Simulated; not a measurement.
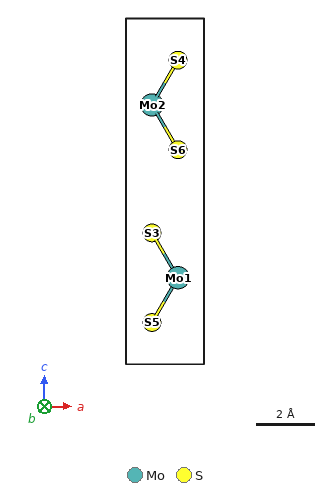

*The structure as given in the input (ball-and-stick view of the cell of the calculation, along the b axis; atoms are numbered from 1 in the order of the input). An atom can appear more than once, as a periodic image.*

**Geometry relaxation of MoS2 (part 1 of 3)**

MoS2 (6 atoms in the cell), computed with DFT, r2SCAN+rVV10, plane waves, PAW, no spin polarisation.

The structure derives from a Materials Project entry. The geometry comes from this level: pbe-d3bj. Figures and captions count atoms from 1; the log counts them from 0 in places.

**Input**
```yaml
crystal:
  lattice:
    - [3.1498441521, 0.0, 0.0]
    - [-1.5749220761, 2.7278450537, 0.0]
    - [0.0, 0.0, 12.0902761186]
  atoms:
    - { symbol: Mo, position: [0.6666666667, 0.3333333333, 0.2500543276] }
    - { symbol: Mo, position: [0.3333333333, 0.6666666667, 0.7499456724] }
    - { symbol: S, position: [0.3333333333, 0.6666666667, 0.3795538537] }
    - { symbol: S, position: [0.6666666667, 0.3333333333, 0.8794315127] }
    - { symbol: S, position: [0.3333333333, 0.6666666667, 0.1205684873] }
    - { symbol: S, position: [0.6666666667, 0.3333333333, 0.6204461463] }
kpoints:
  mp_grid: { grid: [12, 12, 2] }
hamiltonian:
  xc: r2scan
  dispersion: rvv10
scf:
  occupations: { method: fermi_dirac, width: 0.02 }
relax:
  f_tol: 0.005
  cell: {}
output:
  write_density: true
  write_potential: true
  elf: true
  volumetric_format: npy
```

Machine: 4 threads of AMD EPYC (Zen 5), 32 GiB of memory available, shared host.

Command:
```bash
dft run input.yaml --threads 4 --pin off --max-ram 5529MiB --backend cpu --events-out ev --progress --plain --runs-dir out
```

**The program's output**
```
Engine: dft, x86_64-unknown-linux-gnu
Pseudopotentials: kind: paw
Pseudopotential: Mo, paw, valence charge 14, recommended cutoff 500 eV (meta_gga), Mo.paw
Pseudopotential: S, paw, valence charge 6, recommended cutoff 500 eV (meta_gga), S.paw
Functional definition: r2SCAN+rVV10
  parameter k0 = 0.174
  parameter k1 = 0.065
  parameter a1 = 4.9479
  exchange = r2scan_x(k0 = k0, k1 = k1, a1 = a1)
  correlation = r2scan_c + rvv10(11.95, 0.0093)
Crystal: 6 atoms, lattice volume = 103.883 Å³
Basis set: ecut = 500 eV, 2625 PW (Γ), exchange–correlation on 108×108×400 points (64 copies of the dense FFT grid, shifted against one another)
Bands: 32, of which v1, the nominal top of the filled ones, is band 26 counted from 1 (25 counted from 0)
Symmetry: 12 space group operations
Space group: P-3m1 (ITA 164), of the structure as read, at distance tolerance 4.7e-5 Å
k-points: 38 of 288
Non-local potential: Mo, projectors of the file, l = 0: 3, l = 1: 2, l = 2: 2, l = 3: 1
Non-local potential: S, projectors of the file, l = 0: 2, l = 1: 2, l = 2: 2
PAW form: soft (Blöchl's): semilocal exchange-correlation on the pseudo side does not see the compensation charge
rVV10 density: all electrons in the spheres
PAW frozen core: Mo, regenerated for the run's functional (the file was generated under x = pbe(κ = 0.804, μ = 0.2195149727645171), c = pbe(β = 0.06672455060314922))
PAW frozen core: S, regenerated for the run's functional (the file was generated under x = pbe(κ = 0.804, μ = 0.2195149727645171), c = pbe(β = 0.06672455060314922))
PAW one-centre angular grid: Mo, 590 points (default); XC on 160 Gauss nodes
PAW one-centre angular grid: S, 302 points (default); XC on 160 Gauss nodes
Initial density: superposition of atomic densities (neutral atoms: chi_scale 0, normalization atom), corrected by the library's trained network
Initial wavefunctions: pseudopotential atomic-orbital guess
Functional: x = r2scan, c = r2scan + rvv10(b = 11.95, C = 0.0093); τ floored in thin density (d = 2e-4 eV/Å³)
SCF iter   1: F=—  HF=-13559.083199 eV  |F-HF|=—  |Δ(HF+E_count)|=         —  Δρ=1.11e-2  dr2=1.88e-1  dr2_τ=1.03e-1  ethr=1.77e-3  ⟨swp⟩=7.1  Hψ=5503  notcnv=0
preconditioner: auto → Resta (q_TF=auto, 2.431 Å⁻¹)  ε∞=7.9  [insulator: Δε(μ)=0.845 eV  Ē_g=8.335 eV  σ=0.020 eV  W_gap=1.00  n_scr=26 (ndim 8)  ℏωp=21.9 eV  f_vac=0.010  D(μ)=0.00/eV (n_scr^D=0)  ε∞_Penn≈7.9]
SCF iter   2: F=—  HF=-13559.160130 eV  |F-HF|=—  |Δ(HF+E_count)|=   7.69e-2  Δρ=5.42e-3  dr2=1.36e-2  dr2_τ=6.48e-3  ethr=3.61e-4  ⟨swp⟩=3.1  Hψ=2518  notcnv=0  defer=56
SCF iter   3: F=—  HF=-13559.164390 eV  |F-HF|=—  |Δ(HF+E_count)|=   4.26e-3  Δρ=3.07e-3  dr2=5.59e-3  dr2_τ=3.85e-4  ethr=2.62e-5  ⟨swp⟩=2.0  Hψ=1768  notcnv=0  defer=56
SCF iter   4: F=—  HF=-13559.167019 eV  |F-HF|=—  |Δ(HF+E_count)|=   2.63e-3  Δρ=3.17e-4  dr2=1.32e-4  dr2_τ=1.03e-5  ethr=1.07e-5  ⟨swp⟩=2.2  Hψ=1934  notcnv=0  defer=56
SCF iter   5: F=—  HF=-13559.167045 eV  |F-HF|=—  |Δ(HF+E_count)|=   2.64e-5  Δρ=1.05e-4  dr2=2.55e-5  dr2_τ=1.50e-6  ethr=2.54e-7  ⟨swp⟩=2.4  Hψ=2062  notcnv=0  defer=56
SCF iter   6: F=—  HF=-13559.167047 eV  |F-HF|=—  |Δ(HF+E_count)|=   2.16e-6  Δρ=2.06e-5  dr2=5.31e-7  dr2_τ=3.08e-8  ethr=4.90e-8  ⟨swp⟩=2.0  Hψ=1643  notcnv=0  defer=56
SCF iter   7: F=-13559.167047 eV  HF=-13559.167047 eV  |F-HF|=7.07e-9  |Δ(HF+E_count)|=   1.96e-7  Δρ=4.10e-6  dr2=2.81e-8  dr2_τ=1.07e-9  ethr=1.92e-10  ⟨swp⟩=9.0  Hψ=8306  notcnv=0
SCF 1 converged in 7 iterations: F = -13559.167047 eV  dr2 = 2.81e-8
  greatest PAW one-centre occupation: 0.996 electrons in one spin orbital (limit 2), on the Mo atom at site 1 (counted from 0), in its partial waves of l = 0
relax step   1: F+E_penalty+E_count = -13559.16704730 eV  Δ(F+E_penalty+E_count) = +0.000e0 eV  max|allowed force component| = 1.438e-1 eV/Å  Δτ_max = 0.0000 Å  P = +1.780 GPa  Ω = 103.883 Å³  (7 SCF iters, dr2 threshold 1.00e-7 eV, accepted)
Crystal: 6 atoms, lattice volume = 114.349 Å³
Basis set: ecut = 500 eV, 2873 PW (Γ), exchange–correlation on 108×108×400 points (64 copies of the dense FFT grid, shifted against one another)
rVV10 density: all electrons in the spheres
Initial density: handed on by an earlier stage of this run
Initial wavefunctions: those handed on with the density
iter 1 solved again at ethr=2.59e-4 eV; its pass at ethr=3.10e-3 eV (dr2=1.35e-1 eV) is discarded
SCF iter   1: F=—  HF=-13558.305490 eV  |F-HF|=—  |Δ(HF+E_count)|=         —  Δρ=1.01e-2  dr2=1.36e-1  dr2_τ=5.03e-1  ethr=2.59e-4  ⟨swp⟩=1.1  Hψ=6825  notcnv=0
preconditioner: auto → Resta (q_TF=auto, 2.393 Å⁻¹)  ε∞=7.7  [insulator: Δε(μ)=0.652 eV  Ē_g=8.066 eV  σ=0.020 eV  W_gap=1.00  n_scr=26 (ndim 8)  ℏωp=20.8 eV  f_vac=0.057  D(μ)=0.00/eV (n_scr^D=0)  ε∞_Penn≈7.7]
SCF iter   2: F=—  HF=-13559.102266 eV  |F-HF|=—  |Δ(HF+E_count)|=   7.97e-1  Δρ=6.87e-3  dr2=6.25e-2  dr2_τ=1.20e-3  ethr=2.59e-4  ⟨swp⟩=2.7  Hψ=2455  notcnv=0
SCF iter   3: F=—  HF=-13559.099268 eV  |F-HF|=—  |Δ(HF+E_count)|=   3.00e-3  Δρ=3.49e-3  dr2=2.89e-2  dr2_τ=3.00e-3  ethr=1.20e-4  ⟨swp⟩=2.3  Hψ=2153  notcnv=0
SCF iter   4: F=—  HF=-13559.095291 eV  |F-HF|=—  |Δ(HF+E_count)|=   3.98e-3  Δρ=1.23e-3  dr2=1.80e-3  dr2_τ=2.86e-4  ethr=5.55e-5  ⟨swp⟩=2.1  Hψ=1782  notcnv=0  defer=2
SCF iter   5: F=—  HF=-13559.095367 eV  |F-HF|=—  |Δ(HF+E_count)|=   7.58e-5  Δρ=5.58e-4  dr2=6.60e-4  dr2_τ=1.85e-5  ethr=3.46e-6  ⟨swp⟩=2.6  Hψ=1938  notcnv=0
SCF iter   6: F=—  HF=-13559.095442 eV  |F-HF|=—  |Δ(HF+E_count)|=   7.47e-5  Δρ=1.02e-4  dr2=1.54e-5  dr2_τ=1.10e-6  ethr=1.27e-6  ⟨swp⟩=2.3  Hψ=1850  notcnv=0
SCF iter   7: F=—  HF=-13559.095438 eV  |F-HF|=—  |Δ(HF+E_count)|=   3.39e-6  Δρ=1.94e-5  dr2=6.54e-7  dr2_τ=5.27e-8  ethr=2.96e-8  ⟨swp⟩=2.0  Hψ=1810  notcnv=0
SCF iter   8: F=-13559.095438 eV  HF=-13559.095438 eV  |F-HF|=4.64e-8  |Δ(HF+E_count)|=   2.02e-8  Δρ=5.09e-6  dr2=7.29e-8  dr2_τ=3.10e-9  ethr=1.15e-9  ⟨swp⟩=9.1  Hψ=8368  notcnv=0
SCF 2 converged in 8 iterations: F = -13559.095438 eV  dr2 = 7.29e-8
  greatest PAW one-centre occupation: 0.997 electrons in one spin orbital (limit 2), on the Mo atom at site 1 (counted from 0), in its partial waves of l = 0
relax step   2: F+E_penalty+E_count = -13559.09543809 eV  Δ(F+E_penalty+E_count) = +7.161e-2 eV  max|allowed force component| = 6.222e-1 eV/Å  Δτ_max = 0.1286 Å  P = -0.623 GPa  Ω = 114.349 Å³  energy of the carried Pulay correction = -2.526e-3 eV  (8 SCF iters, dr2 threshold 6.00e-7 eV, rejected (line search))
Crystal: 6 atoms, lattice volume = 108.057 Å³
Basis set: ecut = 500 eV, 2763 PW (Γ), exchange–correlation on 108×108×400 points (64 copies of the dense FFT grid, shifted against one another)
rVV10 density: all electrons in the spheres
iter 1 solved again at ethr=1.16e-4 eV; its pass at ethr=3.10e-3 eV (dr2=6.04e-2 eV) is discarded
SCF iter   1: F=—  HF=-13559.141594 eV  |F-HF|=—  |Δ(HF+E_count)|=         —  Δρ=6.23e-3  dr2=6.17e-2  dr2_τ=1.68e-1  ethr=1.16e-4  ⟨swp⟩=1.8  Hψ=6701  notcnv=0
preconditioner: auto → Resta (q_TF=auto, 2.415 Å⁻¹)  ε∞=7.8  [insulator: Δε(μ)=0.960 eV  Ē_g=8.198 eV  σ=0.020 eV  W_gap=1.00  n_scr=26 (ndim 8)  ℏωp=21.4 eV  f_vac=0.011  D(μ)=0.00/eV (n_scr^D=0)  ε∞_Penn≈7.8]
SCF iter   2: F=—  HF=-13559.198467 eV  |F-HF|=—  |Δ(HF+E_count)|=   5.69e-2  Δρ=4.12e-3  dr2=1.95e-2  dr2_τ=4.75e-4  ethr=1.16e-4  ⟨swp⟩=2.3  Hψ=2329  notcnv=0
SCF iter   3: F=—  HF=-13559.198853 eV  |F-HF|=—  |Δ(HF+E_count)|=   3.85e-4  Δρ=2.02e-3  dr2=1.21e-2  dr2_τ=1.39e-3  ethr=3.75e-5  ⟨swp⟩=2.3  Hψ=2140  notcnv=0
SCF iter   4: F=—  HF=-13559.197310 eV  |F-HF|=—  |Δ(HF+E_count)|=   1.54e-3  Δρ=6.14e-4  dr2=5.72e-4  dr2_τ=2.88e-5  ethr=2.33e-5  ⟨swp⟩=2.0  Hψ=1760  notcnv=0
SCF iter   5: F=—  HF=-13559.197261 eV  |F-HF|=—  |Δ(HF+E_count)|=   4.96e-5  Δρ=2.00e-4  dr2=9.23e-5  dr2_τ=3.53e-6  ethr=1.10e-6  ⟨swp⟩=2.4  Hψ=1825  notcnv=0
SCF iter   6: F=—  HF=-13559.197269 eV  |F-HF|=—  |Δ(HF+E_count)|=   8.72e-6  Δρ=4.51e-5  dr2=2.59e-6  dr2_τ=1.24e-7  ethr=1.78e-7  ⟨swp⟩=2.1  Hψ=1761  notcnv=0
SCF iter   7: F=—  HF=-13559.197271 eV  |F-HF|=—  |Δ(HF+E_count)|=   1.63e-6  Δρ=1.04e-5  dr2=4.06e-7  dr2_τ=1.46e-8  ethr=4.99e-9  ⟨swp⟩=2.0  Hψ=1894  notcnv=0
SCF iter   8: F=—  HF=-13559.197271 eV  |F-HF|=—  |Δ(HF+E_count)|=   1.21e-8  Δρ=4.05e-6  dr2=5.08e-8  dr2_τ=1.90e-9  ethr=7.80e-10  ⟨swp⟩=2.0  Hψ=1509  notcnv=0
SCF iter   9: F=—  HF=-13559.197271 eV  |F-HF|=—  |Δ(HF+E_count)|=  4.47e-10  Δρ=1.51e-6  dr2=3.77e-9  dr2_τ=1.49e-10  ethr=9.77e-11  ⟨swp⟩=2.3  Hψ=1688  notcnv=0
SCF iter  10: F=—  HF=-13559.197271 eV  |F-HF|=—  |Δ(HF+E_count)|=  2.20e-10  Δρ=2.86e-7  dr2=1.30e-10  dr2_τ=1.82e-11  ethr=7.25e-12  ⟨swp⟩=2.5  Hψ=2018  notcnv=0
SCF iter  11: F=-13559.197271 eV  HF=-13559.197271 eV  |F-HF|=1.82e-12  |Δ(HF+E_count)|=  1.82e-11  Δρ=4.57e-8  dr2=1.76e-12  dr2_τ=2.67e-13  ethr=1.00e-12  ⟨swp⟩=6.1  Hψ=5852  notcnv=0
SCF 3 converged in 11 iterations: F = -13559.197271 eV  dr2 = 1.76e-12
relax step   3: F+E_penalty+E_count = -13559.19727094 eV  Δ(F+E_penalty+E_count) = -3.022e-2 eV  max|allowed force component| = 1.412e-2 eV/Å  Δτ_max = 0.0489 Å  P = +0.066 GPa  Ω = 108.057 Å³  energy of the carried Pulay correction = -1.037e-3 eV  (11 SCF iters, accepted)
Crystal: 6 atoms, lattice volume = 108.293 Å³
rVV10 density: all electrons in the spheres
iter 1 solved again at ethr=3.97e-7 eV; its pass at ethr=3.10e-3 eV (dr2=2.06e-4 eV) is discarded
SCF iter   1: F=—  HF=-13559.196669 eV  |F-HF|=—  |Δ(HF+E_count)|=         —  Δρ=4.08e-4  dr2=1.72e-4  dr2_τ=1.00e-3  ethr=3.97e-7  ⟨swp⟩=3.3  Hψ=6974  notcnv=0
preconditioner: auto → Resta (q_TF=auto, 2.414 Å⁻¹)  ε∞=7.9  [insulator: Δε(μ)=1.013 eV  Ē_g=8.179 eV  σ=0.020 eV  W_gap=1.00  n_scr=26 (ndim 8)  ℏωp=21.4 eV  f_vac=0.017  D(μ)=0.00/eV (n_scr^D=0)  ε∞_Penn≈7.9]
SCF iter   2: F=—  HF=-13559.197555 eV  |F-HF|=—  |Δ(HF+E_count)|=   8.86e-4  Δρ=2.42e-4  dr2=3.74e-5  dr2_τ=3.70e-6  ethr=3.32e-7  ⟨swp⟩=2.0  Hψ=2248  notcnv=0
SCF iter   3: F=—  HF=-13559.197564 eV  |F-HF|=—  |Δ(HF+E_count)|=   9.43e-6  Δρ=7.06e-5  dr2=5.23e-6  dr2_τ=8.67e-7  ethr=7.18e-8  ⟨swp⟩=2.8  Hψ=2064  notcnv=0
SCF iter   4: F=—  HF=-13559.197565 eV  |F-HF|=—  |Δ(HF+E_count)|=   1.09e-6  Δρ=1.80e-5  dr2=7.80e-7  dr2_τ=3.09e-8  ethr=1.00e-8  ⟨swp⟩=2.5  Hψ=1837  notcnv=0
SCF iter   5: F=-13559.197566 eV  HF=-13559.197565 eV  |F-HF|=4.98e-9  |Δ(HF+E_count)|=   3.05e-8  Δρ=8.46e-6  dr2=1.05e-7  dr2_τ=4.73e-9  ethr=5.48e-10  ⟨swp⟩=9.1  Hψ=8099  notcnv=0
SCF 4 converged in 5 iterations: F = -13559.197566 eV  dr2 = 1.05e-7
relax step   4: F+E_penalty+E_count = -13559.19756550 eV  Δ(F+E_penalty+E_count) = -2.946e-4 eV  max|allowed force component| = 8.358e-3 eV/Å  Δτ_max = 0.0050 Å  P = +0.058 GPa  Ω = 108.293 Å³  energy of the carried Pulay correction = -1.095e-3 eV  (5 SCF iters, dr2 threshold 2.85e-7 eV, accepted)
Crystal: 6 atoms, lattice volume = 108.457 Å³
rVV10 density: all electrons in the spheres
iter 1 solved again at ethr=4.46e-8 eV; its pass at ethr=3.10e-3 eV (dr2=2.32e-5 eV) is discarded
SCF iter   1: F=—  HF=-13559.197266 eV  |F-HF|=—  |Δ(HF+E_count)|=         —  Δρ=1.62e-4  dr2=2.60e-5  dr2_τ=3.20e-4  ethr=4.46e-8  ⟨swp⟩=3.2  Hψ=7187  notcnv=0
preconditioner: auto → Resta (q_TF=auto, 2.414 Å⁻¹)  ε∞=7.8  [insulator: Δε(μ)=1.021 eV  Ē_g=8.175 eV  σ=0.020 eV  W_gap=1.00  n_scr=26 (ndim 8)  ℏωp=21.4 eV  f_vac=0.017  D(μ)=0.00/eV (n_scr^D=0)  ε∞_Penn≈7.8]
SCF iter   2: F=—  HF=-13559.197527 eV  |F-HF|=—  |Δ(HF+E_count)|=   2.61e-4  Δρ=1.21e-4  dr2=1.31e-5  dr2_τ=5.53e-7  ethr=4.46e-8  ⟨swp⟩=2.0  Hψ=2204  notcnv=0
SCF iter   3: F=—  HF=-13559.197528 eV  |F-HF|=—  |Δ(HF+E_count)|=   9.42e-7  Δρ=5.13e-5  dr2=4.94e-6  dr2_τ=6.22e-7  ethr=2.52e-8  ⟨swp⟩=2.0  Hψ=1768  notcnv=0
SCF iter   4: F=—  HF=-13559.197528 eV  |F-HF|=—  |Δ(HF+E_count)|=   6.28e-8  Δρ=1.36e-5  dr2=2.94e-7  dr2_τ=3.75e-8  ethr=9.50e-9  ⟨swp⟩=2.1  Hψ=1605  notcnv=0
SCF iter   5: F=—  HF=-13559.197528 eV  |F-HF|=—  |Δ(HF+E_count)|=   1.47e-8  Δρ=7.51e-6  dr2=1.21e-7  dr2_τ=2.92e-9  ethr=5.66e-10  ⟨swp⟩=1.7  Hψ=1505  notcnv=0
SCF iter   6: F=-13559.197528 eV  HF=-13559.197528 eV  |F-HF|=1.90e-8  |Δ(HF+E_count)|=   5.88e-9  Δρ=3.25e-6  dr2=2.72e-8  dr2_τ=1.05e-9  ethr=8.10e-11  ⟨swp⟩=6.7  Hψ=7787  notcnv=0
SCF 5 converged in 6 iterations: F = -13559.197528 eV  dr2 = 2.72e-8
relax step   5: F+E_penalty+E_count = -13559.19752762 eV  Δ(F+E_penalty+E_count) = +3.788e-5 eV  max|allowed force component| = 1.815e-2 eV/Å  Δτ_max = 0.0017 Å  P = -0.115 GPa  Ω = 108.457 Å³  energy of the carried Pulay correction = -1.135e-3 eV  (6 SCF iters, dr2 threshold 4.21e-8 eV, accepted)
Crystal: 6 atoms, lattice volume = 108.430 Å³
rVV10 density: all electrons in the spheres
iter 1 solved again at ethr=1.86e-8 eV; its pass at ethr=3.10e-3 eV (dr2=9.68e-6 eV) is discarded
```

Time and hardware: the r2SCAN+rVV10 relaxation behind this (6 atoms in its input) took 22 s on 4 threads of AMD EPYC 9R45 (Zen 5). The machine was shared with other jobs. The program was a development build.
